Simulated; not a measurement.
# Atoms in La₃GaO₆

La₃GaO₆ (space group Cmc2₁, No. 36), a = 9.332 Å, b = 11.741 Å and c = 5.644 Å. Cell and atoms were relaxed with PBEsol.

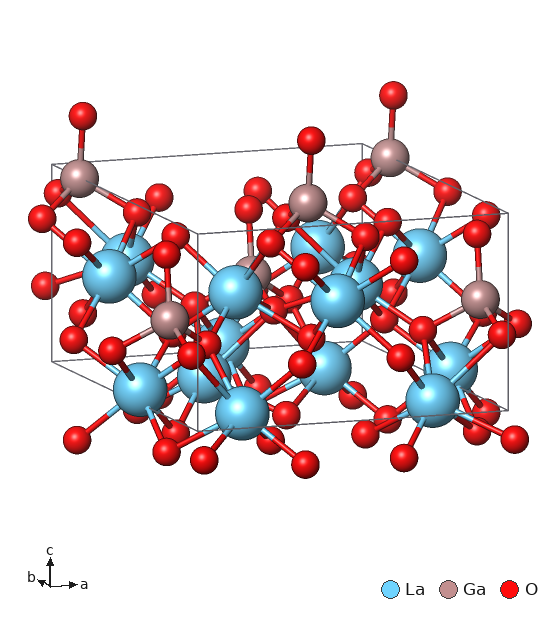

The frame is the conventional cell. Atoms beyond the cell are drawn where they complete the neighbours of those inside.

Around each La lie seven O, 2.33–2.72 Å away. Each Ga has four O neighbours, 1.85–1.88 Å away, at the corners of a distorted tetrahedron. No two GaO₄ tetrahedra have an atom in common. The bonds link all atoms into one three-dimensional net.

The conventional cell holds 4 formula units in 618.3 Å³, which makes a density of 6.26 g/cm³. Whether La₃GaO₆ takes this structure at room conditions isn't tested here.

Measured cost: 4.2 min on 4 threads of Arm Neoverse V1, shared host (cell relaxation, PBEsol, La3GaO6, 20 atoms, k-mesh 4×4×5, cutoff 420 eV).
